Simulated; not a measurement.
**CuMo$_{8}$Te$_{16}$: geometry relaxation (part 1 of 3)**

System: CuMo$_{8}$Te$_{16}$ (defect cell, 25 atoms in the cell).
Method: DFT PBE+D3(BJ), scalar-relativistic, plane waves, PAW, spin-polarised.

The structure derives from a Materials Project entry. It belongs to a series of runs on one base structure; here: Cu interstitial, charge +0, atoms relaxed at the host's cell, started again with a moment of 3 μB.

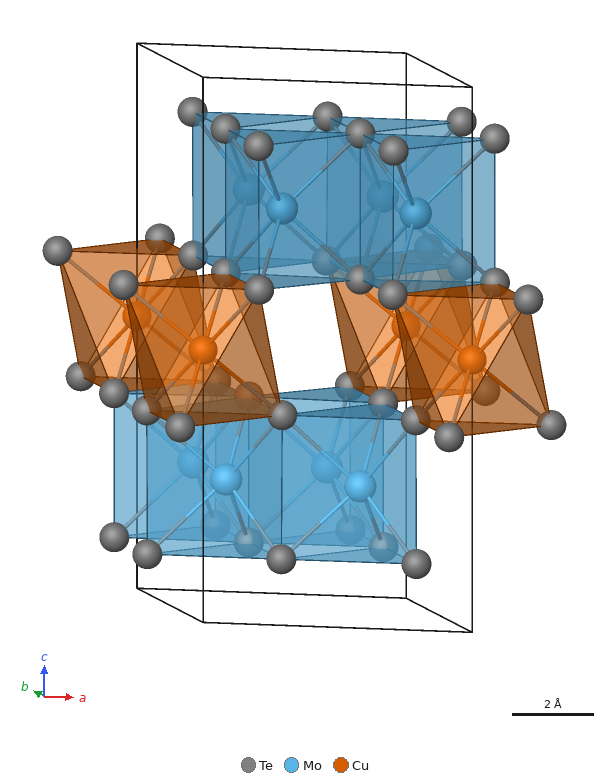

**Figure 1.** The structure as given in the input (polyhedral view of the cell of the calculation, seen slightly off an axis; polyhedra are completed across the faces of the cell). An atom can appear more than once, as a periodic image.

The input:
```yaml
crystal:
  lattice:
    - [3.4969717436, -6.0569327326, 0.0]
    - [3.4969717436, 6.0569327326, 0.0]
    - [0.0, 0.0, 13.7021702148]
  atoms:
    - { symbol: Te, position: [0.3320045008, 0.166837243, 0.1114756395] }
    - { symbol: Te, position: [0.8341836755, 0.1672489584, 0.1117922403] }
    - { symbol: Te, position: [0.3336874126, 0.6677849337, 0.1110931621] }
    - { symbol: Te, position: [0.834625122, 0.6694592246, 0.1114266136] }
    - { symbol: Te, position: [0.6662802367, 0.3346102859, 0.6203068699] }
    - { symbol: Te, position: [0.1672129936, 0.3366569209, 0.6234202027] }
    - { symbol: Te, position: [0.664183298, 0.8336663689, 0.6233907296] }
    - { symbol: Te, position: [0.1676672312, 0.8331730418, 0.6238292428] }
    - { symbol: Te, position: [0.6663827746, 0.3345490316, 0.8880662306] }
    - { symbol: Te, position: [0.165416368, 0.332844327, 0.8877430157] }
    - { symbol: Te, position: [0.6680632648, 0.8354958742, 0.8877537062] }
    - { symbol: Te, position: [0.1658361085, 0.8350339583, 0.8873593945] }
    - { symbol: Te, position: [0.3358134076, 0.1686546448, 0.3757302308] }
    - { symbol: Te, position: [0.8323265756, 0.1690852731, 0.375372128] }
    - { symbol: Te, position: [0.3337966819, 0.6677139582, 0.3788672296] }
    - { symbol: Te, position: [0.8328020233, 0.6656388298, 0.3757685062] }
    - { symbol: Mo, position: [0.3354031844, 0.1695554243, 0.75481936] }
    - { symbol: Mo, position: [0.8318008083, 0.1690585229, 0.7548185415] }
    - { symbol: Mo, position: [0.3336561812, 0.6672702435, 0.7582749065] }
    - { symbol: Mo, position: [0.8313006598, 0.6655084847, 0.7548064906] }
    - { symbol: Mo, position: [0.6665352358, 0.3350712838, 0.240917244] }
    - { symbol: Mo, position: [0.168631658, 0.3368638179, 0.2443618339] }
    - { symbol: Mo, position: [0.6646849972, 0.8327828208, 0.2443514926] }
    - { symbol: Mo, position: [0.1681885939, 0.8331268121, 0.244356543] }
    - { symbol: Cu, position: [4.28773e-05, 0.0011644077, 0.4995740214], spin: 3.0 }
  host:
    lattice:
      - [3.4969717436, 0.0, 0.0]
      - [-1.7484858718, 3.0284663663, 0.0]
      - [0.0, 0.0, 13.7021702148]
    atoms:
      - { symbol: Te, position: [0.3333333333, 0.6666666667, 0.1173722216] }
      - { symbol: Te, position: [0.6666666667, 0.3333333333, 0.6174163508] }
      - { symbol: Te, position: [0.6666666667, 0.3333333333, 0.8826277784] }
      - { symbol: Te, position: [0.3333333333, 0.6666666667, 0.3825836492] }
      - { symbol: Mo, position: [0.3333333333, 0.6666666667, 0.7500221166] }
      - { symbol: Mo, position: [0.6666666667, 0.3333333333, 0.2499778834] }
basis:
  ecutwfc: 420
  xc_grid: 2
kpoints:
  mp_grid: { grid: [3, 3, 2], shift: [0.0, 0.0, 0.5] }
hamiltonian:
  xc: pbe
  dispersion: d3bj
scf:
  occupations: { method: gaussian, width: 0.01 }
output:
  forces: true
  stress: false
  eigenvalues: true
  populations: true
  charged_corrections:
    defect_position: [0.0, 0.0, 0.5]
    epsilon: [[22.4658, 0.0, 0.0], [0.0, 22.4658, 0.0], [0.0, 0.0, 13.2029]]
  write_density: true
  write_potential: true
  elf: true
  volumetric_format: npy
magnetization:
  spin_polarized: true
relax:
  adjacent_minimum: "off"
  f_tol: 0.025
  max_steps: 45
```

Hardware: 4 threads of Intel Xeon @ 2.50GHz (Skylake/Cascade Lake), 32 GiB of memory available, shared host.

Run as:
```bash
dft run input.yaml --threads 4 --pin off --max-ram 10240MiB --backend cpu --events-out ev --progress --plain --runs-dir out
```

Log:
```
Engine: dft, x86_64-unknown-linux-gnu
Pseudopotentials: kind: paw
Pseudopotential: Te, paw, valence charge 16, recommended cutoff 420 eV (normal), Te.paw
Pseudopotential: Mo, paw, valence charge 14, recommended cutoff 420 eV (normal), Mo.paw
Pseudopotential: Cu, paw, valence charge 19, recommended cutoff 420 eV (normal), Cu.paw
Functional definition: PBE
  parameter kappa = 0.804
  parameter beta = 0.06672455060314922
  exchange = pbe_x(kappa = kappa, mu = beta*pi^2/3)
  correlation = pbe_c(beta = beta)
Crystal: 25 atoms, lattice volume = 580.449 Å³
Basis set: ecut = 420 eV, 11367 PW (Γ), exchange–correlation on 96×96×192 points (8 copies of the dense FFT grid, shifted against one another)
Bands: 234, of which v1, the nominal top of the filled ones, is band 194 counted from 1 (193 counted from 0)
Symmetry: 1 space group operations
Space group: P1 (ITA 1), of the structure as read, at distance tolerance 8.3e-5 Å
Magnetic group: BNS 1.1 (UNI 1), of the structure as read, at distance tolerance 8.3e-5 Å
k-points: 9 of 18 (time reversal used)
Non-local potential: Te, projectors of the file, l = 0: 2, l = 1: 2, l = 2: 2, l = 3: 2
Non-local potential: Mo, projectors of the file, l = 0: 3, l = 1: 2, l = 2: 2, l = 3: 1
Non-local potential: Cu, projectors of the file, l = 0: 3, l = 1: 2, l = 2: 3, l = 3: 1
PAW form: soft (Blöchl's): semilocal exchange-correlation on the pseudo side does not see the compensation charge
PAW one-centre angular grid: Te, 590 points (default); XC on 64 Gauss nodes
PAW one-centre angular grid: Mo, 590 points (default); XC on 64 Gauss nodes
PAW one-centre angular grid: Cu, 590 points (default); XC on 64 Gauss nodes
Initial density: superposition of atomic densities (chi_scale 0.1, normalization cell)
Starting moments: Σ|m| = 3 μB on 1 of 25 sites
Initial wavefunctions: pseudopotential atomic-orbital guess
Functional: x = pbe(κ = 0.804, μ = 0.2195149727645171), c = pbe(β = 0.06672455060314922)
SCF iter   1: F=—  HF=-157975.064474 eV  |F-HF|=—  |Δ(HF+E_count)|=         —  Δρ=7.24e-2 (↑7.24e-2 ↓2.92e-2)  dr2=5.93e1  dr2_m=3.48e0  M=1.667 μB ∫|m|=2.106 μB  β_m=0.30  ethr=3.10e-3  ⟨swp⟩=6.0  Hψ=15281  notcnv=0  defer=26
preconditioner: auto → Kerker (q_TF=auto, 2.550 Å⁻¹)  [metal: Δε(μ)=0.003 eV  Ē_g=7.612 eV  σ=0.010 eV  W_gap=0.17  n_scr=160 (ndim 8)  ℏωp=19.2 eV  f_vac=0.003  D(μ)=12.24/eV (n_scr^D=68)]
spin=Collinear: Kerker preconditioning applied to the charge; magnetization (m = ρ↑ − ρ↓) channel mixes plain (no charge-response kernel on spin).
SCF iter   2: F=—  HF=-157973.863571 eV  |F-HF|=—  |Δ(HF+E_count)|=    1.20e0  Δρ=7.41e-2 (↑3.22e-2 ↓7.41e-2)  dr2=1.42e1  dr2_m=1.33e1  M=0.556 μB ∫|m|=0.563 μB  β_m=0.30  ethr=3.10e-3  ⟨swp⟩=3.0  Hψ=8784  notcnv=0  defer=598
SCF iter   3: F=—  HF=-157971.434302 eV  |F-HF|=—  |Δ(HF+E_count)|=    2.43e0  Δρ=3.80e-2 (↑3.22e-2 ↓3.80e-2)  dr2=5.25e0  dr2_m=5.90e0  M=0.556 μB ∫|m|=0.614 μB  β_m=0.30  ethr=3.10e-3  ⟨swp⟩=2.1  Hψ=8480  notcnv=0  defer=594
SCF iter   4: F=—  HF=-157971.108792 eV  |F-HF|=—  |Δ(HF+E_count)|=   3.26e-1  Δρ=3.03e-2 (↑3.03e-2 ↓1.80e-2)  dr2=4.52e0  dr2_m=2.89e0  M=0.556 μB ∫|m|=0.629 μB  β_m=0.30  ethr=1.36e-3  ⟨swp⟩=2.3  Hψ=6583  notcnv=0  defer=594
SCF iter   5: F=—  HF=-157971.178375 eV  |F-HF|=—  |Δ(HF+E_count)|=   6.96e-2  Δρ=3.25e-2 (↑7.83e-3 ↓3.25e-2)  dr2=2.74e0  dr2_m=2.09e0  M=0.556 μB ∫|m|=0.566 μB  β_m=0.30  ethr=1.17e-3  ⟨swp⟩=3.0  Hψ=7877  notcnv=0  defer=588
SCF iter   6: F=—  HF=-157970.672144 eV  |F-HF|=—  |Δ(HF+E_count)|=   5.06e-1  Δρ=1.47e-2 (↑1.29e-2 ↓1.47e-2)  dr2=1.47e-1  dr2_m=9.99e-1  M=0.556 μB ∫|m|=0.578 μB  β_m=0.30  ethr=7.08e-4  ⟨swp⟩=2.4  Hψ=7953  notcnv=0  defer=588
SCF iter   7: F=—  HF=-157970.704325 eV  |F-HF|=—  |Δ(HF+E_count)|=   3.22e-2  Δρ=1.07e-2 (↑9.69e-3 ↓1.07e-2)  dr2=6.83e-2  dr2_m=5.44e-1  M=0.556 μB ∫|m|=0.582 μB  β_m=0.30  ethr=3.80e-5  ⟨swp⟩=2.4  Hψ=6601  notcnv=0  defer=588
SCF iter   8: F=—  HF=-157970.729441 eV  |F-HF|=—  |Δ(HF+E_count)|=   2.51e-2  Δρ=8.84e-3 (↑8.84e-3 ↓6.06e-3)  dr2=3.54e-2  dr2_m=2.94e-1  M=0.556 μB ∫|m|=0.587 μB  β_m=0.30  ethr=1.76e-5  ⟨swp⟩=3.7  Hψ=6228  notcnv=0  defer=588
Mixer restart at iter 8: flushing history
spin-set hold released at iteration 8 (site moments contracting): the magnetisation degrees of freedom join the quasi-Newton model from the next iteration; the mixer history was flushed
SCF iter   9: F=—  HF=-157970.745580 eV  |F-HF|=—  |Δ(HF+E_count)|=   1.61e-2  Δρ=5.98e-3 (↑5.98e-3 ↓5.25e-3)  dr2=6.84e-3  dr2_m=1.67e-1  M=0.556 μB ∫|m|=0.592 μB  β_m=0.65  ethr=9.14e-6  ⟨swp⟩=2.2  Hψ=6402  notcnv=0  defer=588
SCF iter  10: F=—  HF=-157970.818744 eV  |F-HF|=—  |Δ(HF+E_count)|=   7.32e-2  Δρ=4.61e-3 (↑4.61e-3 ↓3.56e-3)  dr2=2.70e-1  dr2_m=1.53e-3  M=0.556 μB ∫|m|=0.616 μB  β_m=0.46  ethr=1.77e-6  ⟨swp⟩=3.7  Hψ=8788  notcnv=0  defer=588
SCF iter  11: F=—  HF=-157970.768012 eV  |F-HF|=—  |Δ(HF+E_count)|=   5.07e-2  Δρ=2.70e-4 (↑2.70e-4 ↓2.23e-4)  dr2=1.47e-3  dr2_m=1.39e-4  M=0.556 μB ∫|m|=0.626 μB  β_m=0.73  ethr=1.77e-6  ⟨swp⟩=3.2  Hψ=9077  notcnv=0  defer=594
SCF iter  12: F=—  HF=-157970.768452 eV  |F-HF|=—  |Δ(HF+E_count)|=   4.41e-4  Δρ=1.76e-4 (↑1.52e-4 ↓1.76e-4)  dr2=8.80e-4  dr2_m=3.83e-5  M=0.556 μB ∫|m|=0.634 μB  β_m=0.87  ethr=3.79e-7  ⟨swp⟩=2.0  Hψ=7406  notcnv=0  defer=594
SCF iter  13: F=—  HF=-157970.768676 eV  |F-HF|=—  |Δ(HF+E_count)|=   2.23e-4  Δρ=1.48e-4 (↑1.14e-4 ↓1.48e-4)  dr2=1.09e-3  dr2_m=2.55e-6  M=0.556 μB ∫|m|=0.645 μB  β_m=0.75  ethr=2.27e-7  ⟨swp⟩=2.0  Hψ=4788  notcnv=0  defer=594
SCF iter  14: F=—  HF=-157970.768613 eV  |F-HF|=—  |Δ(HF+E_count)|=   6.28e-5  Δρ=5.42e-5 (↑5.42e-5 ↓3.89e-5)  dr2=1.62e-4  dr2_m=1.45e-6  M=0.556 μB ∫|m|=0.648 μB  β_m=0.78  ethr=2.27e-7  ⟨swp⟩=2.0  Hψ=4615  notcnv=0  defer=594
SCF iter  15: F=—  HF=-157970.768631 eV  |F-HF|=—  |Δ(HF+E_count)|=   1.78e-5  Δρ=7.44e-5 (↑6.32e-5 ↓7.44e-5)  dr2=1.18e-4  dr2_m=3.85e-7  M=0.556 μB ∫|m|=0.649 μB  β_m=0.89  ethr=4.18e-8  ⟨swp⟩=2.0  Hψ=7100  notcnv=0  defer=594
SCF iter  16: F=—  HF=-157970.768629 eV  |F-HF|=—  |Δ(HF+E_count)|=   1.95e-6  Δρ=3.13e-5 (↑2.63e-5 ↓3.13e-5)  dr2=2.76e-5  dr2_m=4.65e-8  M=0.556 μB ∫|m|=0.649 μB  β_m=0.71  ethr=3.04e-8  ⟨swp⟩=2.0  Hψ=4448  notcnv=0  defer=594
SCF iter  17: F=-157970.768620 eV  HF=-157970.768625 eV  |F-HF|=4.62e-6  |Δ(HF+E_count)|=   3.98e-6  Δρ=8.89e-6 (↑6.93e-6 ↓8.89e-6)  dr2=4.54e-6  dr2_m=5.60e-8  M=0.556 μB ∫|m|=0.650 μB  ethr=4.04e-9  ⟨swp⟩=17.6  Hψ=38110  notcnv=0
SCF 1 converged in 17 iterations: F = -157970.768620 eV  dr2 = 4.54e-6
  Residual-converged pass: ⟨swp⟩=1.1  Hψ=4285  notcnv=0  max |occ|·‖R‖ = 7.1e-9 eV (tolerance 1.0e-8 eV)  dr2=4.54e-6  dr2_m=5.60e-8  dr2_onsite=6.23e-7  max |Δocc| = 2.1e-10
  greatest PAW one-centre occupation: 1.000 electrons in one spin orbital (limit 2), on the Cu atom at site 24 (counted from 0), in its partial waves of l = 0
relax step   1: F+E_penalty+E_count = -157970.76861997 eV  Δ(F+E_penalty+E_count) = +0.000e0 eV  max|allowed force component| = 2.187e-2 eV/Å  Δτ_max = 0.0000 Å  (17 SCF iters, dr2 threshold 1.56e-5 eV, accepted)
Initial density: handed on by an earlier stage of this run
Starting moments: Σ|m| = 3 μB on 1 of 25 sites; this step starts from the density that it was given
Initial wavefunctions: those handed on with the density
iter 1 solved again at ethr=1.17e-9 eV; its pass at ethr=3.10e-3 eV (dr2=4.53e-6 eV) is discarded
SCF iter   1: F=—  HF=-157970.768625 eV  |F-HF|=—  |Δ(HF+E_count)|=         —  Δρ=8.88e-6 (↑6.92e-6 ↓8.88e-6)  dr2=4.54e-6  dr2_m=5.60e-8  M=0.556 μB ∫|m|=0.650 μB  β_m=0.30  ethr=1.17e-9  ⟨swp⟩=1.0  Hψ=9864  notcnv=0
preconditioner: auto → Resta (q_TF=auto, 2.550 Å⁻¹)  ε∞=7.7  [insulator: Δε(μ)=0.015 eV  Ē_g=7.434 eV  σ=0.010 eV  W_gap=0.69  n_scr=160 (ndim 8)  ℏωp=19.2 eV  f_vac=0.010  D(μ)=10.74/eV (n_scr^D=54)  ε∞_Penn≈7.7]
spin=Collinear: Resta preconditioning applied to the charge; magnetization (m = ρ↑ − ρ↓) channel mixes plain (no charge-response kernel on spin).
SCF iter   2: F=—  HF=-157970.768624 eV  |F-HF|=—  |Δ(HF+E_count)|=   3.38e-7  Δρ=7.24e-6 (↑7.24e-6 ↓4.79e-6)  dr2=8.75e-7  dr2_m=4.00e-8  M=0.556 μB ∫|m|=0.649 μB  β_m=0.29  ethr=1.17e-9  ⟨swp⟩=2.0  Hψ=7088  notcnv=0
SCF iter   3: F=—  HF=-157970.768624 eV  |F-HF|=—  |Δ(HF+E_count)|=   2.54e-8  Δρ=3.53e-6 (↑3.53e-6 ↓2.87e-6)  dr2=3.08e-7  dr2_m=3.01e-8  M=0.556 μB ∫|m|=0.649 μB  β_m=0.46  ethr=2.26e-10  ⟨swp⟩=2.1  Hψ=6481  notcnv=0
SCF iter   4: F=—  HF=-157970.768624 eV  |F-HF|=—  |Δ(HF+E_count)|=   4.69e-8  Δρ=3.36e-6 (↑3.36e-6 ↓1.64e-6)  dr2=2.29e-7  dr2_m=1.24e-8  M=0.556 μB ∫|m|=0.649 μB  β_m=0.49  ethr=7.95e-11  ⟨swp⟩=2.0  Hψ=5869  notcnv=0
iter 5 did not close the SCF: its close was put off for a magnetic moment that had not settled (scf_convergence_deferred on its scf_iter line)
SCF iter   5: F=-157970.768624 eV  HF=-157970.768624 eV  |F-HF|=7.63e-8  |Δ(HF+E_count)|=   1.58e-8  Δρ=1.72e-6 (↑9.38e-7 ↓1.72e-6)  dr2=9.87e-8  dr2_m=2.76e-9  M=0.556 μB ∫|m|=0.649 μB  β_m=0.41  ethr=2.58e-11  ⟨swp⟩=6.1  Hψ=23316  notcnv=0
iter 6 did not close the SCF: its close was put off for a magnetic moment that had not settled (scf_convergence_deferred on its scf_iter line)
SCF iter   6: F=-157970.768624 eV  HF=-157970.768624 eV  |F-HF|=3.38e-9  |Δ(HF+E_count)|=   1.05e-9  Δρ=7.34e-7 (↑5.84e-7 ↓7.34e-7)  dr2=5.26e-9  dr2_m=1.04e-9  M=0.556 μB ∫|m|=0.649 μB  β_m=0.70  ethr=2.55e-11  ⟨swp⟩=5.9  Hψ=20819  notcnv=0
SCF iter   7: F=-157970.768624 eV  HF=-157970.768624 eV  |F-HF|=1.08e-8  |Δ(HF+E_count)|=   6.40e-9  Δρ=5.78e-7 (↑5.78e-7 ↓4.98e-7)  dr2=1.19e-8  dr2_m=1.69e-10  M=0.556 μB ∫|m|=0.649 μB  ethr=1.36e-12  ⟨swp⟩=5.0  Hψ=20447  notcnv=0
SCF 2 converged in 7 iterations: F = -157970.768624 eV  dr2 = 1.19e-8
relax step   2: F+E_penalty+E_count = -157970.76862428 eV  Δ(F+E_penalty+E_count) = -4.317e-6 eV  max|allowed force component| = 2.188e-2 eV/Å  Δτ_max = 0.0000 Å  (7 SCF iters, accepted)
```

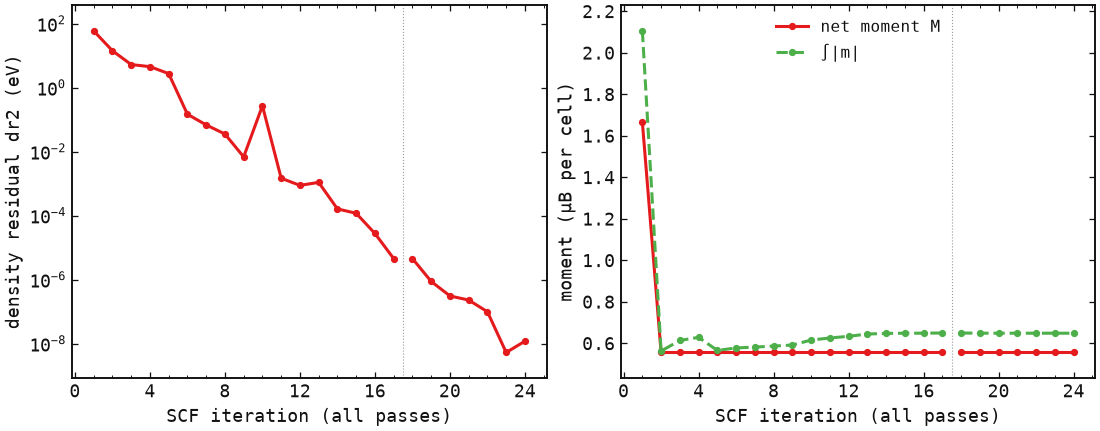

**Figure 2.** Convergence of the self-consistent field: density residual dr2 and magnetic moment against the SCF iteration. The dotted lines part the SCF passes of the relaxation: geometry steps, rejected trials and re-solves on a re-selected basis. The passes take 17 and 7 iterations. The net moment goes from 1.7 to 0.6 μB per cell.

```
SCF converged after 7 iterations
Magnetization: 0.5556 μB (193.7778 up, 193.2222 down)
Absolute magnetization: 0.6513 μB (∫|ρ↑−ρ↓|, with the PAW one-centre terms)
Spin contamination: 0.0033 ħ² per cell (⟨S²⟩ above its minimum at these occupations)
Per-site moments (μB) at R_I (Å): [(-0.001007201343516724, 1.1107990927170843), (-0.001527705204075875, 1.1113879857663451), (0.00389612789149628, 1.118308856571805), (-0.0009996831223675834, 1.1107127339315255), (0.0028742480411820784, 1.123133427900315), (0.0012811296075527058, 1.092069449352114), (0.0012783776470902347, 1.0926662820123068), (0.0010252885617519558, 1.0937876482887514), (0.0039044474525631234, 1.1183744093115302), (-0.0010029705081270933, 1.1107011779885203), (-0.001002578712196839, 1.1107055562929653), (-0.0015318693883300263, 1.1114506009188931), (0.0012750919564093876, 1.0925933729884232), (0.0010306230964308128, 1.093635135843453), (0.0028712369736331677, 1.123066709517355), (0.001286989729747617, 1.091985325445314), (0.01566408918482565, 1.118503439280749), (0.013809230239272618, 1.1183744093115302), (0.14516075404226955, 1.1107011779885203), (0.01561729828790363, 1.1185154820273602), (0.14503772573125792, 1.1107127339315255), (0.015615133625324032, 1.1184781052962103), (0.015668353306922313, 1.1185803105564596), (0.013807459772810277, 1.118308856571805), (0.02737836614147373, 1.091985325445314)]
Free energy (F): -157970.768624 eV
Harris-Foulkes:  -157970.768624 eV  (|F-HF|=1.08e-8)
Internal energy: -157970.768087 eV  (E = F + TS)
E sigma→0 (E₀):  -157970.768356 eV
```

Run time: the PBE+D3(BJ) relaxation behind this (25 atoms in its input) took 4.9 min of wall time on 4 threads of Intel Xeon Platinum 8259CL (Skylake/Cascade Lake). The machine was shared, so the time is rough. The program was a development build.
